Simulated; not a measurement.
# Vibrational spectrum of crystalline GaN

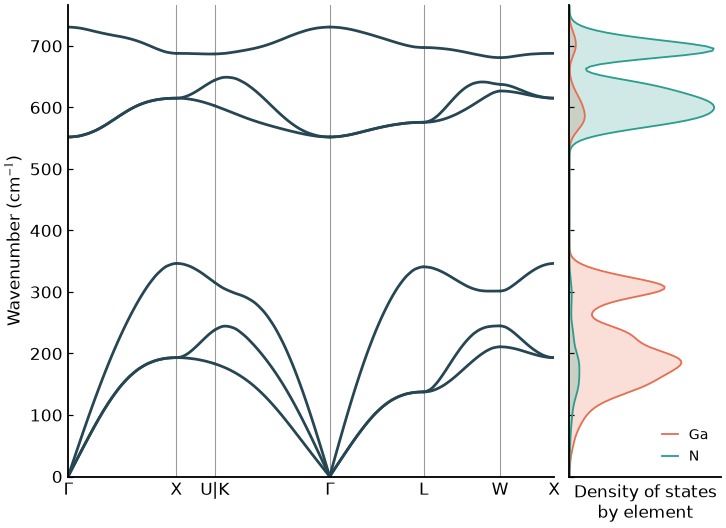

GaN in the cubic space group F4̄3m; a = 4.457 Å. Frequencies computed with LDA by linear response on a 4 × 4 × 4 mesh of wavevectors (a plane-wave cutoff of 420 eV and 12 × 12 × 12 k-points). The density of states beside it is slightly smoothed.

The highest frequency on these lines is 731 cm⁻¹, at Γ. A gap from 346 to 552 cm⁻¹ parts the acoustic from the optical branches. Under the gap Ga carries about 95 % of the kinetic energy, over it N carries about 95 %. With these modes the heat capacity at 300 K is 70 % of the Dulong–Petit value. The zero-point energy comes to 79 meV per atom. The LO–TO splitting is included. It puts the highest mode at Γ, approached from X, at 731 cm⁻¹; without it all modes there would lie at 552 cm⁻¹ or below.

Run time: 3.5 min on 4 threads of Arm Neoverse N1, shared host (DFPT phonons, LDA, GaN, 2 atoms, k-mesh 12×12×12, cutoff 420 eV, q-mesh 4×4×4).
